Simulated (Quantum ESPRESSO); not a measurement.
## CrCuO2: energy over the lowest, ferro ++ against volume, fitted and tested on a withheld row

System: CrCuO2, 1 Cr, 1 Cu and 2 O in the cell, space group R-3m. From the study “CrCuO2: magnetism against volume”.

Method: PBE with U = 3.5 eV on Cr d and U = 6 eV on Cu d; plane waves with GBRV 1.5 PBE potentials (Quantum ESPRESSO 7.5). Settings shared by all rows: cutoff 544.23 eV, 8×8×8 k-mesh, fermi-dirac occupations, smearing width 0.05 eV.

Results; the value marked ? is withheld:

```tsv
volume (factor)	energy over the lowest, ferro ++ (meV an atom)
0.92	122.2
0.96	?
1	16.9
1.04	0.0
1.08	0.9
```

Fit the rows given and predict the energy over the lowest, ferro ++ at volume = 0.96 factor.

**Law.** Energy against volume follows the Birch–Murnaghan form, which is a polynomial in the Eulerian strain: second order (which fixes B′ at 4), a parabola in t = (V/1)^(−2/3) − 1. In symbols, E = c0 + c1 t + c2 t², with energy over the lowest, ferro ++ in meV an atom.

**Fit.** Least squares on 4 rows gives c0 = 16.997, c1 = 1029.8 and c2 = 14177.3.

```tsv
volume (factor)	t	computed	fit	computed − fit
0.92	0.057162	122.2	122.19	0.01
1	0	16.9	17.00	-0.10
1.04	-0.025808	0.0	-0.14	0.14
1.08	-0.050013	0.9	0.96	-0.06
```

The slope vanishes at t = -0.03632, so the minimum lies at V = 1 × (1 + t)^(−3/2) = 1.057. That is the minimum of this magnetic state alone.

Shape and fractional positions are held, so this modulus can lie above that of a cell free to relax.

**Prediction.** At volume = 0.96 factor, t = 0.027588, so the law predicts 56.20 meV an atom. The computed value is 55.9 meV an atom, 0.30 below the prediction. The row lies between fitted rows, so this is an interpolation.

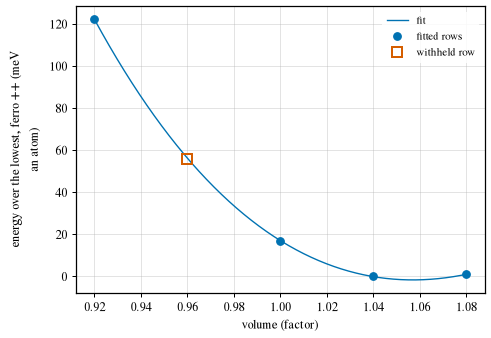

The rows, the fitted law and the withheld row.

Wall times in the study that this comes from, which may hold more runs than are used here (Quantum ESPRESSO's pw.x, SCF, CrCuO2, 4 atoms, k-mesh 8×8×8, cutoff 544.2 eV), all on 2 MPI ranks of Intel Xeon 6975P-C (Granite Rapids), shared host:

| level | runs | wall time |
| --- | --- | --- |
| PBE+U, spin-polarised | 10 | 90 s to 1.8 min each |
| PBE+U | 5 | 49 to 62 s each |

[Logs and program files are shortened in this print: banners, set-up blocks, solver, clock and traceback lines can be left out without a mark of their own.]

[Logs are printed without paths, hosts, clocks, repeated set-up lines and the standing remarks that a program may print on its own settings, such as how far it seeks lower states.]

[Hosts, paths, dates, database ids (printed as entryN), source tags and the programs' standing remarks are cut or masked in the printed files.]

[Where a cell is said to come from a database of computed structures, the database is the Materials Project.]
